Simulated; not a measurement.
# Charge state −1 of Co_C in C (Fd-3m)

How does the lattice of C (Fd-3m) respond to Co_C at charge −1, and which states lie at the filling edge? The model is a cell of 128 host atoms with 1 C taken out and 1 Co put in.

Calculated with an electronic-structure code; plane-wave PAW DFT, PBEsol; relaxation and single points of a defect supercell at fixed charge in a uniform background.

## (1) Set-up

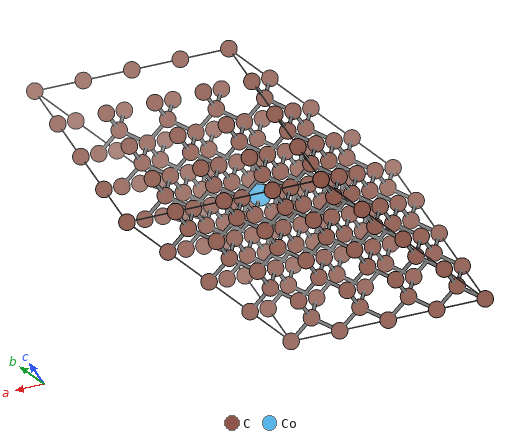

The cell as given, from a free direction (carbon brown, cobalt blue). Bonds to atoms that aren't drawn are left out. Some periodic images of atoms are drawn too.

The cell holds 128 atoms: 127 C and 1 Co. Cell: a = 10.052 Å, b = 10.052 Å, c = 10.052 Å, α = 60.0°, β = 60.0°, γ = 60.0°. It derives from C (space group Fd-3m). Nearest the centre at fractional (0.500, 0.500, 0.500): Co85 at 0.00 Å, C86 at 1.54 Å, C54 at 1.54 Å, C78 at 1.54 Å, C84 at 1.54 Å, C53 at 2.51 Å, C55 at 2.51 Å, C83 at 2.51 Å. The cell carries charge −1.

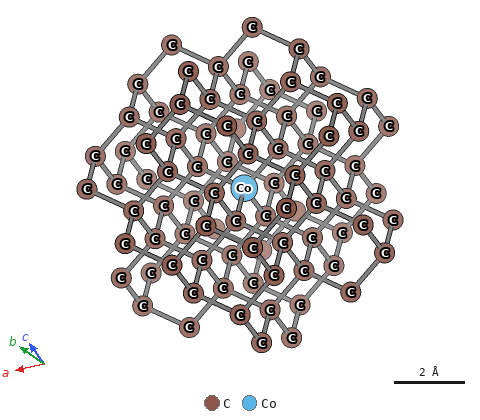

The atoms within 5 Å of the centre.

Screening for the image-charge correction: ε∞ = 5.87, ε0 = 5.87, from a response run on this crystal (DFPT, PBEsol) at that run's own cell.

The cell's shortest repeat is 10.1 Å.

## (2) Relaxing the atoms, PBEsol

Random displacements of about 0.05 Å break the site symmetry at the start, so that the relaxation can reach a distorted minimum if there is one. Forces are taken at one point at (¼, ¼, ¼). The cell holds 1 electron more than the neutral one, with a uniform background that keeps it neutral on the whole.

Contents of qm1.relax/input.yaml:

```yaml
crystal:
  lattice:
    - [0.0, 1.77688093, 1.77688093]
    - [1.77688093, 0.0, 1.77688093]
    - [1.77688093, 1.77688093, 0.0]
  atoms:
    - { symbol: C, position: [0.0, 0.0, 0.0] }
    - { symbol: C, position: [0.25, 0.25, 0.25] }
  supercell: [4, 4, 4]
  defects: [{ substitution: { at: 84, symbol: Co } }]
total_charge: -1
basis:
  ecutwfc: 420
  xc_grid: 2
hamiltonian:
  xc: pbesol
  pseudopotentials: { kind: paw, paw: { folder: soft_1 }, xc_functional: pbe }
kpoints:
  mp_grid: { grid: [1, 1, 1], shift: [0.25, 0.25, 0.25] }
scf:
  occupations: { method: fixed }
  max_iter: 80
output:
  forces: true
  charged_corrections: { epsilon: 5.87, static_epsilon: 5.87 }
relax:
  f_tol: 0.02
  max_steps: 80
  random_displacement: { amplitude: 0.05, seed: 9493 }
checkpoint:
  write: "../qm1.relax.run"
  compress: false
  write_wavefunctions: true
  write_every: 100000
```

Command:

```sh
dft run input.yaml --threads 4 --pin off --max-ram 15073MiB --backend cpu --events-out ev --progress --plain --runs-dir out
```

Numbers of over 12 decimals in the logs are rounded to 6 here.

The program printed:

```text
[... repeated set-up lines and file paths are left out, and long positions are rounded to six places ...]
Engine: dft, aarch64-unknown-linux-gnu
Pseudopotentials: kind: paw
Pseudopotential: C, paw, valence charge 4, recommended cutoff 420 eV (normal), soft_1/C.paw
Pseudopotential: Co, paw, valence charge 17, recommended cutoff 420 eV (normal), soft_1/Co.paw
Functional definition: PBEsol
  exchange = pbesol_x
  correlation = pbesol_c
Crystal: 128 atoms, lattice volume = 718.100 Å³
Basis set: ecut = 420 eV, 14163 PW (Γ), exchange–correlation on 144×144×144 points (8 copies of the dense FFT grid, shifted against one another)
Bands: 391, of which v1, the nominal top of the filled ones, is band 263 counted from 1 (262 counted from 0)
Symmetry: 1 space group operations
k-points: 1
Non-local potential: C, projectors of the file, l = 0: 2, l = 1: 2, l = 2: 1
Non-local potential: Co, projectors of the file, l = 0: 3, l = 1: 2, l = 2: 3, l = 3: 1
PAW form: soft (Blöchl's): semilocal exchange-correlation on the pseudo side does not see the compensation charge
PAW frozen core: C, regenerated for the run's functional, and the local potential with it (the file was generated under x = pbe(κ = 0.804, μ = 0.219515), c = pbe(β = 0.066725))
PAW frozen core: Co, regenerated for the run's functional, and the local potential with it (the file was generated under x = pbe(κ = 0.804, μ = 0.219515), c = pbe(β = 0.066725))
PAW one-centre angular grid: C, 110 points (default); XC on 64 Gauss nodes
PAW one-centre angular grid: Co, 590 points (default); XC on 64 Gauss nodes
Initial density: superposition of atomic densities (chi_scale 0.1, normalization cell, long waves kept (reshape's long-wave potential 0.37 eV rms))
Initial wavefunctions: pseudopotential atomic-orbital guess
Functional: x = pbesol(κ = 0.804, μ = 0.123457), c = pbesol(β = 0.046)
SCF iter   1: F=—  HF=-36435.170424 eV  |F-HF|=—  |Δ(HF+E_count)|=         —  Δρ=1.74e-1  dr2=2.44e2  ethr=3.10e-3  ⟨swp⟩=5.0  Hψ=1303  notcnv=0  defer=126
preconditioner: auto → Resta (q_TF=auto, 2.590 Å⁻¹)  ε∞=4.4  [insulator: Δε(μ)=0.385 eV  Ē_g=17.157 eV  n_scr=180 (ndim 8)  ℏωp=31.5 eV  f_vac=0.000  ε∞_Penn≈4.4]
SCF iter   2: F=—  HF=-36413.806959 eV  |F-HF|=—  |Δ(HF+E_count)|=    2.14e1  Δρ=1.99e-1  dr2=2.35e2  ethr=3.10e-3  ⟨swp⟩=4.0  Hψ=949  notcnv=0  defer=122
SCF iter   3: F=—  HF=-36394.334794 eV  |F-HF|=—  |Δ(HF+E_count)|=    1.95e1  Δρ=9.81e-2  dr2=6.00e1  ethr=3.10e-3  ⟨swp⟩=4.0  Hψ=932  notcnv=0  defer=124
SCF iter   4: F=—  HF=-36383.383431 eV  |F-HF|=—  |Δ(HF+E_count)|=    1.10e1  Δρ=4.00e-2  dr2=1.40e1  ethr=3.10e-3  ⟨swp⟩=3.0  Hψ=666  notcnv=0  defer=126
SCF iter   5: F=—  HF=-36381.374585 eV  |F-HF|=—  |Δ(HF+E_count)|=    2.01e0  Δρ=1.64e-2  dr2=2.72e0  ethr=2.66e-3  ⟨swp⟩=3.0  Hψ=408  notcnv=0  defer=124
SCF iter   6: F=—  HF=-36380.945389 eV  |F-HF|=—  |Δ(HF+E_count)|=   4.29e-1  Δρ=9.19e-3  dr2=7.47e-1  ethr=5.17e-4  ⟨swp⟩=3.0  Hψ=318  notcnv=0  defer=126
SCF iter   7: F=—  HF=-36381.068772 eV  |F-HF|=—  |Δ(HF+E_count)|=   1.23e-1  Δρ=1.84e-2  dr2=2.08e0  ethr=1.42e-4  ⟨swp⟩=3.0  Hψ=666  notcnv=0  defer=126  recentre
SCF iter   8: F=—  HF=-36380.853804 eV  |F-HF|=—  |Δ(HF+E_count)|=   2.15e-1  Δρ=4.25e-3  dr2=1.19e-1  ethr=1.42e-4  ⟨swp⟩=3.0  Hψ=537  notcnv=0  defer=126
SCF iter   9: F=—  HF=-36380.846320 eV  |F-HF|=—  |Δ(HF+E_count)|=   7.48e-3  Δρ=3.62e-3  dr2=8.30e-2  ethr=2.25e-5  ⟨swp⟩=3.0  Hψ=536  notcnv=0  defer=126
SCF iter  10: F=—  HF=-36380.847175 eV  |F-HF|=—  |Δ(HF+E_count)|=   8.55e-4  Δρ=3.36e-3  dr2=7.30e-2  ethr=1.58e-5  ⟨swp⟩=2.0  Hψ=402  notcnv=0  defer=126
SCF iter  11: F=—  HF=-36380.838698 eV  |F-HF|=—  |Δ(HF+E_count)|=   8.48e-3  Δρ=1.51e-3  dr2=1.29e-2  ethr=1.39e-5  ⟨swp⟩=3.0  Hψ=274  notcnv=0  defer=122
SCF iter  12: F=—  HF=-36380.837272 eV  |F-HF|=—  |Δ(HF+E_count)|=   1.43e-3  Δρ=1.14e-3  dr2=9.17e-3  ethr=2.46e-6  ⟨swp⟩=2.0  Hψ=318  notcnv=0  defer=121
SCF iter  13: F=—  HF=-36380.835738 eV  |F-HF|=—  |Δ(HF+E_count)|=   1.53e-3  Δρ=7.47e-4  dr2=3.21e-3  ethr=1.74e-6  ⟨swp⟩=3.0  Hψ=320  notcnv=0  defer=121
SCF iter  14: F=—  HF=-36380.835840 eV  |F-HF|=—  |Δ(HF+E_count)|=   1.02e-4  Δρ=9.37e-4  dr2=5.34e-3  ethr=6.11e-7  ⟨swp⟩=2.0  Hψ=535  notcnv=0  defer=121
SCF iter  15: F=—  HF=-36380.835578 eV  |F-HF|=—  |Δ(HF+E_count)|=   2.61e-4  Δρ=4.27e-4  dr2=1.15e-3  ethr=6.11e-7  ⟨swp⟩=2.0  Hψ=271  notcnv=0  defer=121
SCF iter  16: F=—  HF=-36380.835535 eV  |F-HF|=—  |Δ(HF+E_count)|=   4.36e-5  Δρ=3.40e-4  dr2=7.15e-4  ethr=2.18e-7  ⟨swp⟩=2.0  Hψ=271  notcnv=0  defer=121
SCF iter  17: F=-36380.835484 eV  HF=-36380.835491 eV  |F-HF|=7.90e-6  |Δ(HF+E_count)|=   4.34e-5  Δρ=3.82e-5  dr2=8.01e-6  ethr=1.90e-9  ⟨swp⟩=4.0  Hψ=1235  notcnv=0
SCF 1 converged in 17 iterations: F = -36380.835484 eV  dr2 = 8.01e-6
  greatest PAW one-centre occupation: 1.005 electrons in one spin orbital (limit 2), on the Co atom at site 84 (counted from 0), in its partial waves of l = 1
relax step   1: F+E_penalty+E_count = -36380.83548356 eV  Δ(F+E_penalty+E_count) = +0.000e0 eV  max|allowed force component| = 1.160e1 eV/Å  Δτ_max = 0.0000 Å  (17 SCF iters, dr2 threshold 1.00e-5 eV, accepted)
[... the SCF cycles and remarks between the steps are left out from here to the last step ...]
relax step   2: F+E_penalty+E_count = -36390.10235663 eV  Δ(F+E_penalty+E_count) = -9.267e0 eV  max|allowed force component| = 6.217e0 eV/Å  Δτ_max = 0.1264 Å  (7 SCF iters, dr2 threshold 1.00e-4 eV, accepted)
relax step   3: F+E_penalty+E_count = -36392.38811827 eV  Δ(F+E_penalty+E_count) = -2.286e0 eV  max|allowed force component| = 3.027e0 eV/Å  Δτ_max = 0.2000 Å  (7 SCF iters, dr2 threshold 1.00e-4 eV, accepted)
relax step   4: F+E_penalty+E_count = -36392.85255526 eV  Δ(F+E_penalty+E_count) = -4.644e-1 eV  max|allowed force component| = 1.105e0 eV/Å  Δτ_max = 0.0648 Å  (6 SCF iters, dr2 threshold 1.00e-4 eV, accepted)
relax step   5: F+E_penalty+E_count = -36392.77029187 eV  Δ(F+E_penalty+E_count) = +8.226e-2 eV  max|allowed force component| = 1.520e0 eV/Å  Δτ_max = 0.1044 Å  (8 SCF iters, dr2 threshold 1.00e-4 eV, rejected (line search))
relax step   6: F+E_penalty+E_count = -36392.94713674 eV  Δ(F+E_penalty+E_count) = -9.458e-2 eV  max|allowed force component| = 3.053e-1 eV/Å  Δτ_max = 0.0478 Å  (9 SCF iters, accepted)
relax step   7: F+E_penalty+E_count = -36392.95263200 eV  Δ(F+E_penalty+E_count) = -5.495e-3 eV  max|allowed force component| = 1.416e-1 eV/Å  Δτ_max = 0.0087 Å  (5 SCF iters, dr2 threshold 7.12e-6 eV, accepted)
[...]
relax step  14: F+E_penalty+E_count = -36392.95660419 eV  Δ(F+E_penalty+E_count) = -1.236e-5 eV  max|allowed force component| = 8.554e-3 eV/Å  Δτ_max = 0.0005 Å  (5 SCF iters, accepted)
relax step  15: F+E_penalty+E_count = -36392.95661168 eV  Δ(F+E_penalty+E_count) = -7.486e-6 eV  max|allowed force component| = 9.945e-3 eV/Å  Δτ_max = 0.0004 Å  (5 SCF iters, accepted)
relax step  16: F+E_penalty+E_count = -36392.95701460 eV  Δ(F+E_penalty+E_count) = -4.029e-4 eV  max|allowed force component| = 1.648e-1 eV/Å  Δτ_max = 0.0179 Å  (8 SCF iters, accepted)
relax step  17: F+E_penalty+E_count = -36392.95872177 eV  Δ(F+E_penalty+E_count) = -1.707e-3 eV  max|allowed force component| = 3.155e-1 eV/Å  Δτ_max = 0.0238 Å  (5 SCF iters, dr2 threshold 2.72e-5 eV, accepted)
relax step  18: F+E_penalty+E_count = -36392.96263940 eV  Δ(F+E_penalty+E_count) = -3.918e-3 eV  max|allowed force component| = 4.145e-1 eV/Å  Δτ_max = 0.0279 Å  (6 SCF iters, dr2 threshold 9.96e-5 eV, accepted)
relax step  19: F+E_penalty+E_count = -36392.64688038 eV  Δ(F+E_penalty+E_count) = +3.158e-1 eV  max|allowed force component| = 2.171e0 eV/Å  Δτ_max = 0.1976 Å  (7 SCF iters, dr2 threshold 1.00e-4 eV, rejected (line search))
relax step  20: F+E_penalty+E_count = -36392.88832377 eV  Δ(F+E_penalty+E_count) = +7.432e-2 eV  max|allowed force component| = 1.150e0 eV/Å  Δτ_max = 0.0988 Å  (9 SCF iters, rejected (line search))
relax step  21: F+E_penalty+E_count = -36392.97493174 eV  Δ(F+E_penalty+E_count) = -1.229e-2 eV  max|allowed force component| = 1.753e-1 eV/Å  Δτ_max = 0.0189 Å  (9 SCF iters, accepted)
relax step  22: F+E_penalty+E_count = -36392.95734018 eV  Δ(F+E_penalty+E_count) = +1.759e-2 eV  max|allowed force component| = 5.488e-1 eV/Å  Δτ_max = 0.0808 Å  (7 SCF iters, dr2 threshold 5.49e-6 eV, rejected (line search))
relax step  23: F+E_penalty+E_count = -36392.98219779 eV  Δ(F+E_penalty+E_count) = -7.266e-3 eV  max|allowed force component| = 1.027e-1 eV/Å  Δτ_max = 0.0273 Å  (9 SCF iters, accepted)
relax step  24: F+E_penalty+E_count = -36392.97949254 eV  Δ(F+E_penalty+E_count) = +2.705e-3 eV  max|allowed force component| = 1.397e-1 eV/Å  Δτ_max = 0.0356 Å  (7 SCF iters, dr2 threshold 1.89e-6 eV, rejected (line search))
relax step  25: F+E_penalty+E_count = -36392.98404156 eV  Δ(F+E_penalty+E_count) = -1.844e-3 eV  max|allowed force component| = 3.037e-2 eV/Å  Δτ_max = 0.0105 Å  (8 SCF iters, accepted)
relax step  26: F+E_penalty+E_count = -36392.98409571 eV  Δ(F+E_penalty+E_count) = -5.415e-5 eV  max|allowed force component| = 3.725e-2 eV/Å  Δτ_max = 0.0046 Å  (6 SCF iters, accepted)
relax step  27: F+E_penalty+E_count = -36392.98360597 eV  Δ(F+E_penalty+E_count) = +4.897e-4 eV  max|allowed force component| = 9.203e-2 eV/Å  Δτ_max = 0.0061 Å  (7 SCF iters, rejected (line search))
SCF iter   1: F=—  HF=-36392.985291 eV  |F-HF|=—  |Δ(HF+E_count)|=         —  Δρ=5.01e-4  dr2=1.66e-3  ethr=3.72e-6  ⟨swp⟩=5.0  Hψ=498  notcnv=0  defer=126
SCF iter   2: F=—  HF=-36392.984898 eV  |F-HF|=—  |Δ(HF+E_count)|=   3.94e-4  Δρ=1.71e-4  dr2=1.23e-4  ethr=3.16e-7  ⟨swp⟩=2.0  Hψ=662  notcnv=0  defer=120
SCF iter   3: F=—  HF=-36392.984915 eV  |F-HF|=—  |Δ(HF+E_count)|=   1.68e-5  Δρ=1.44e-4  dr2=9.91e-5  ethr=2.34e-8  ⟨swp⟩=3.0  Hψ=541  notcnv=0  defer=120
SCF iter   4: F=—  HF=-36392.984200 eV  |F-HF|=—  |Δ(HF+E_count)|=   7.14e-4  Δρ=1.54e-4  dr2=1.30e-4  ethr=1.88e-8  ⟨swp⟩=3.0  Hψ=542  notcnv=0  defer=120
SCF iter   5: F=—  HF=-36392.984186 eV  |F-HF|=—  |Δ(HF+E_count)|=   1.42e-5  Δρ=1.03e-5  dr2=4.37e-7  ethr=1.88e-8  ⟨swp⟩=3.0  Hψ=536  notcnv=0  defer=120
SCF iter   6: F=-36392.984186 eV  HF=-36392.984186 eV  |F-HF|=7.69e-9  |Δ(HF+E_count)|=   7.02e-8  Δρ=2.40e-6  dr2=2.63e-8  ethr=1.90e-11  ⟨swp⟩=5.0  Hψ=982  notcnv=0
SCF 28 converged in 6 iterations: F = -36392.984186 eV  dr2 = 2.63e-8
relax step  28: F+E_penalty+E_count = -36392.98418615 eV  Δ(F+E_penalty+E_count) = -9.045e-5 eV  max|allowed force component| = 6.215e-3 eV/Å  Δτ_max = 0.0020 Å  (6 SCF iters, accepted)
NSCF: frozen V_eff on 1 k-points
the band table was solved once a step of the walk had ended and its energy, with any forces and stress, was formed, with the checks that follow a solve (1730 applications of the Hamiltonian). They found nothing against the state; [...]
SCF converged after 6 iterations
Free energy (F): -36392.984186 eV
Harris-Foulkes:  -36392.984186 eV  (|F-HF|=7.69e-9)
Internal energy: -36392.984186 eV  (E = F + TS)
E sigma→0 (E₀):  -36392.984186 eV
Fermi energy:    16.514661 eV
--- Per-component energies (eV) ---
  E_band       = 2065.438817
  E_kinetic    = 11797.515830
  E_local      = -11199.838453  (includes V_loc(G=0)·N_el)
  E_nonlocal   = 3372.050332
  E_hartree    = 3638.017932
  E_xc         = -6141.610169
  E_vxc        = -7615.289134  (∫ρ·V_xc dr)
  E_paw        = -13753.369840  (= ΣΔE_a)
  E_vpaw       = -1565.043136  (= ΣTr[D̂ρ^β])
  E_aug_tail   = 0.002582  (compensation charges beyond the density's cutoff)
  E_ewald      = -24108.620581
  E_core_change = 2.868181  (= ΣΔE_core)
  E_smearing   = -0.000000  (= −TS)
  E_closure    = -0.000000  (closes the sum)
  E_deformation_potential = -22.069099  (in the stress; not in F)
  Σ components = -36392.984186   (vs F -36392.984186, Δ=0.00e0)
--- Forces (eV/Å), atoms counted from 1 ---
  atom   1  C      0.00043177     0.00042257     0.00003470
  atom   2  C      0.00052368     0.00003816    -0.00011864
  [... 50 atoms left out ...]
  atom  53  C     -0.00133038     0.00180107     0.00223938
  atom  54  C     -0.00004791     0.00005590     0.00127063
  atom  55  C     -0.00081053    -0.00171724     0.00122566
  [... 5 atoms left out ...]
  atom  61  C     -0.00154542     0.00219259    -0.00035463
  [... 16 atoms left out ...]
  atom  78  C     -0.00040921    -0.00027128     0.00277261
  atom  79  C     -0.00110960     0.00035644    -0.00129504
  [... 4 atoms left out ...]
  atom  84  C      0.00234843    -0.00054550     0.00268462
  atom  85  Co    -0.00029479     0.00014686    -0.00621591
  atom  86  C      0.00049090     0.00123060     0.00008607
  atom  87  C     -0.00116830    -0.00225963     0.00148016
  [... 41 atoms left out ...]
  max |Σ_I F_I| component: 7.38e-5 eV/Å
--- Charged-cell corrections in eV (Makov–Payne, q = -1.000 e, ε = 5.870) ---
  F (periodic)     = -36392.984186  (uncorrected; the corrections below are reported, never added to it)
  E_corr1          = +0.395605  (monopole, q²α_M/2εL)
  F Makov-Payne    = -36392.588581  (F + E_corr1; no measured alignment; for a localised charge, not one spread in a band: unchecked)
  no potential alignment in this run, which stands beside a crystal: run the host's input off dft write-host-input, and read the two finished runs by dft place-levels (neither reads a slab, a wire or a sheet, whose cell leaves a vacuum)
--- Band table (eV) ---
  k-point 0: bands = ["-78.8908", "-42.6077", "-42.4294", "-42.2788", [... 383 left out ...] "24.4863", "24.6222", "24.6276", "24.6473"]
--- Relaxed structure (28 steps of the walk, 21 accepted, 0 SCFs on fresh bases) ---
  F+E_penalty+E_count = -36392.98418615 eV   max|allowed force component| = 6.215e-3 eV/Å
  atoms:
    - { symbol: C, position: [0.000128, 0.000149, 0.000125] }
    - { symbol: C, position: [0.062859, 0.062880, 0.062399] }
    [... 50 atoms left out ...]
    - { symbol: C, position: [0.249165, 0.501076, 0.499357] }
    - { symbol: C, position: [0.300965, 0.566493, 0.565323] }
    - { symbol: C, position: [0.250235, 0.500995, 0.749793] }
    [... 5 atoms left out ...]
    - { symbol: C, position: [0.249200, 0.751284, 0.499891] }
    [... 16 atoms left out ...]
    - { symbol: C, position: [0.566468, 0.300984, 0.565318] }
    - { symbol: C, position: [0.500972, 0.250267, 0.749783] }
    [... 4 atoms left out ...]
    - { symbol: C, position: [0.566277, 0.566275, 0.284486] }
    - { symbol: Co, position: [0.514568, 0.514586, 0.489497] }
    - { symbol: C, position: [0.571051, 0.571086, 0.583903] }
    - { symbol: C, position: [0.501630, 0.501653, 0.757528] }
    [... 41 atoms left out ...]
```

Wall time 7.7 min (4 threads of Arm Neoverse V1, shared host); peak memory 1.9 GiB; 29 min of CPU time.

Relaxation path (22 of 28):

```csv
step,energy less that of the first step (eV),largest force component (eV/Å)
1,0.0000,11.6022
2,-9.2669,6.2171
4,-12.0171,1.1048
5,-11.9348,1.5205
6,-12.1117,0.3053
7,-12.1171,0.1416
9,-12.1191,0.1124
10,-12.1208,0.0440
11,-12.1209,0.0282
13,-12.1211,0.0171
14,-12.1211,0.0086
15,-12.1211,0.0099
16,-12.1215,0.1648
18,-12.1272,0.4145
19,-11.8114,2.1709
20,-12.0528,1.1504
22,-12.1219,0.5488
23,-12.1467,0.1027
24,-12.1440,0.1397
25,-12.1486,0.0304
27,-12.1481,0.0920
28,-12.1487,0.0062
```

Relaxation steps 5, 8, 19, 20, 22, 24, 27 were tried and not accepted.

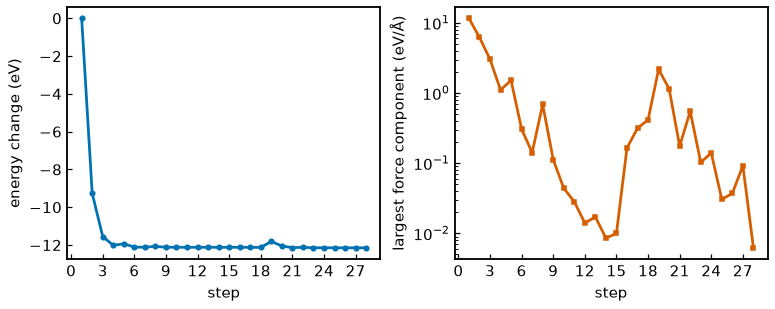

Energy and largest force along the relaxation.

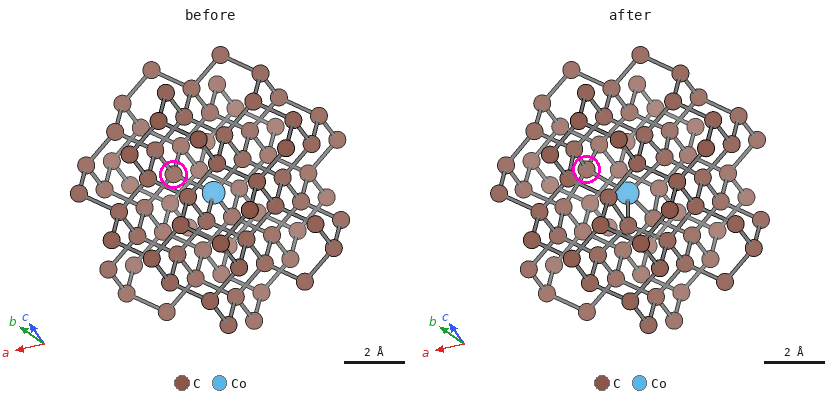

Before and after: the atoms that start within 5 Å of the centre. C86, which moves most, is ringed if it is among them.

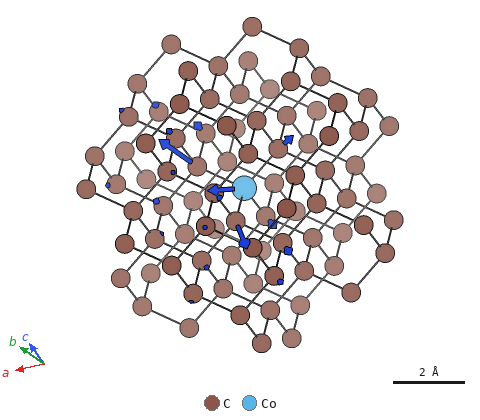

Displacements in the relaxation from the typed sites near the centre, exaggerated, the mean shift taken out; the longest in the cell stands for 0.32 Å.

The atoms that moved most (Å, from the sites as typed, ahead of the random displacement, the mean shift of all atoms taken out):

```csv
atom,dx,dy,dz,length
C86,0.210,0.210,0.115,0.319
C84,-0.175,-0.175,0.047,0.252
Co85,0.026,0.026,0.201,0.204
C78,-0.065,0.045,-0.060,0.099
C54,0.045,-0.065,-0.060,0.099
C87,0.062,0.062,0.017,0.089
C83,-0.061,-0.061,0.001,0.087
C88,0.040,0.040,-0.008,0.058
```

The largest force component ends at 0.0062 eV/Å, within the tolerance of 0.02 eV/Å. The energy fell by 12.15 eV, counted from the randomly displaced start.

Neighbours of Co85 at the end:

```csv
atom,distance (Å)
C84,1.707
C86,1.716
C78,1.762
C54,1.762
C117,2.394
C93,2.394
C91,2.416
C115,2.417
```

[end of part 1 of 2]

[Logs are printed without paths, hosts, clocks, repeated set-up lines and the standing remarks that a program may print on its own settings, such as how far it seeks lower states.]

[Hosts, paths, dates, database ids (printed as entryN), source tags and the programs' standing remarks are cut or masked in the printed files.]

[A defect's name tells the site on which it was built; relaxed atoms can leave that site.]

[For some hosts the program warned that the k-mesh of the response run may be too coarse for force constants and the static dielectric constant; such warnings are not shown here.]
